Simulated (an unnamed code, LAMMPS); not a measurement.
**What do other settings change for Zn2+ BF4- in dimethoxyethane and tetrahydrofuran at 480 K (85 atoms)?**

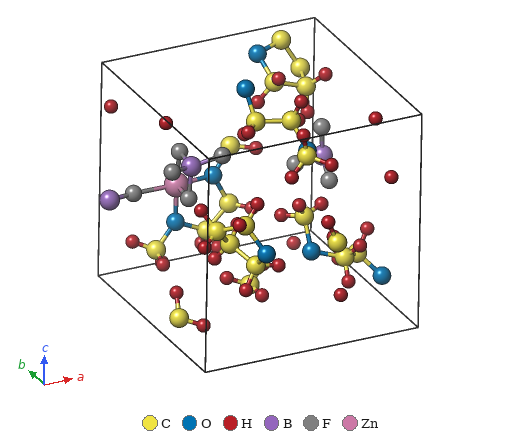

The cell (carbon yellow, oxygen blue, hydrogen red, boron purple, fluorine grey, zinc pink). Bonds to atoms that aren't drawn are left out. Some periodic images of atoms are drawn too.

Density of this cell: 1.08 g/cm³. The cell holds 85 atoms: 20 C, 8 O, 46 H, 2 B, 8 F and 1 Zn. Its edges and angles: a = 10.026 Å, b = 10.026 Å, c = 10.026 Å, α = 90.0°, β = 90.0°, γ = 90.0°. 3 dimethoxyethane, 2 tetrahydrofuran, 1 Zn2+, 2 BF4- placed at random, at 1.08 g/cm³; overlaps pushed apart, then 10 ps at 550 K with stiff harmonic cages for PF6 and BF4 with UFF radii; divalent ions of Li, Roberts, Chakravorty and Merz (J. Chem. Theory Comput. 9, 2733 (2013)); MMFF94 bonds, angles, torsions, charges and radii (Halgren, J. Comput. Chem. 17, 490 (1996)) in harmonic and 12-6 forms; charges of ions scaled by 0.8. Snapshot after 30 ps at 480 K and fixed volume.

Geometry: as built.

Reference run: Kohn-Sham DFT, PBE+D4, PAW (set soft_2), plane waves (unnamed code), cutoff 420 eV, Γ point, fermi-dirac smearing of 0.025 eV.

* r.m.s. force component: 1.277 eV/Å
* pressure: 2.689 GPa
* gap (highest filled to lowest empty level): 3.791 eV
* SCF cycles: 10
* time: 11 s on 4 threads of Arm Neoverse V1, shared host

Variants, in no order:
A. k-mesh 2×2×2
B. cutoff 200 eV
C. own harder PAW set (1050 eV)
D. hamiltonian.pseudopotentials.accuracy = "standard" and hamiltonian.pseudopotentials.kind = "nc"
E. functional PBE0+D4

**Question.** Rank the variants by how far their forces lie from the reference's, least first.

A, C, D, E, B.

```csv
variant,"Δ force, r.m.s. (meV/Å)",share of r.m.s. force (%)
A. k-mesh 2×2×2,2.61,0.204
C. own harder PAW set (1050 eV),8.52,0.667
D. hamiltonian.pseudopotentials.accuracy = "standard" and hamiltonian.pseudopotentials.kind = "nc",25.8,2.02
E. functional PBE0+D4,224,17.5
B. cutoff 200 eV,737,57.7
```

[Logs are printed without paths, hosts, clocks, repeated set-up lines and the standing remarks that a program may print on its own settings, such as how far it seeks lower states.]

[Hosts, paths, dates, database ids (printed as entryN), source tags and the programs' standing remarks are cut or masked in the printed files.]

[The MMFF94 radii named for the starting cell were scaled by 0.96; in molecules described by MMFF94, hydrogen bound to N, O or S took a small fixed 12-6 site in their place.]
